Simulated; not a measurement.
Li2SiPbS4 (I-42m): refractive index against wavelength

The refractive index of Li2SiPbS4 (I-42m) along x below the direct gap (2.44 eV on the mesh) is read from one computed spectrum, n = √(Re ε). x, y and z are the Cartesian axes of the input cell.

Cell: a, b, c = 5.986, 5.986, 5.986 Å (primitive vectors), 8 atoms.

Method: PBE, independent particles, k-mesh 6×6×6 with interpolation inside its cells, Gaussian parameter 0.1 eV.

Launch of the response step: `dft run input.yaml --threads 4 --pin off --max-ram 8192MiB --backend cpu --events-out ev --progress --plain --runs-dir out`. The run took 59 s, on 4 threads of Arm Neoverse V2, on a shared host.

| wavelength (nm) | photon energy E (eV) | n |
| --- | --- | --- |
| 3000 | 0.413 | 2.7749 |
| 2000 | 0.620 | 2.7894 |
| 1550 | 0.800 | ? |
| 1310 | 0.946 | 2.8262 |
| 1064 | 1.165 | 2.8625 |
| 850 | 1.459 | 2.9306 |

In the single-oscillator model n² − 1 = E₀E_d/(E₀² − E²), so 1/(n² − 1) = E₀/E_d − E²/(E₀E_d) is linear in E².

Working, on the rows shown:

| x = E² (eV²) | y = 1/(n² − 1) |
| --- | --- |
| 0.170801 | 0.149252 |
| 0.384302 | 0.147476 |
| 0.895757 | 0.143115 |
| 1.35784 | 0.139007 |
| 2.12762 | 0.13178 |

Means: x̄ = 0.98727, ȳ = 0.14213. Σ(x − x̄)(y − ȳ) = -0.02209, Σ(x − x̄)² = 2.476. Slope = -0.02209 / 2.476 = -0.00892; intercept = ȳ − slope · x̄ = 0.15093. Turned back into n, the line misses the rows shown by at most 0.0017.

Q: What does the fit predict for the withheld row, and how well does it do?

A: At x = 0.63984 the line gives y = 0.14523, that is 2.8082. The run gave 2.8074, so the interpolation is off by 0.00078, 0.5 % of the range in the table.

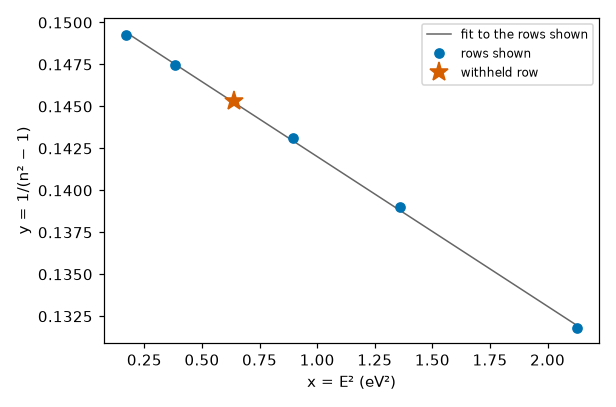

Refitted with all rows, the slope is -0.008931 and the intercept 0.15096. These give E₀ = √(intercept/−slope) = 4.11 eV and E_d = E₀/intercept = 27.2 eV; E₀ is 1.7 times the direct gap. The electronic limit at long wavelengths, without lattice vibrations, is n = √(1 + 1/intercept) = 2.761. Excitons are left out and so are local fields. Spin-orbit coupling is left out.
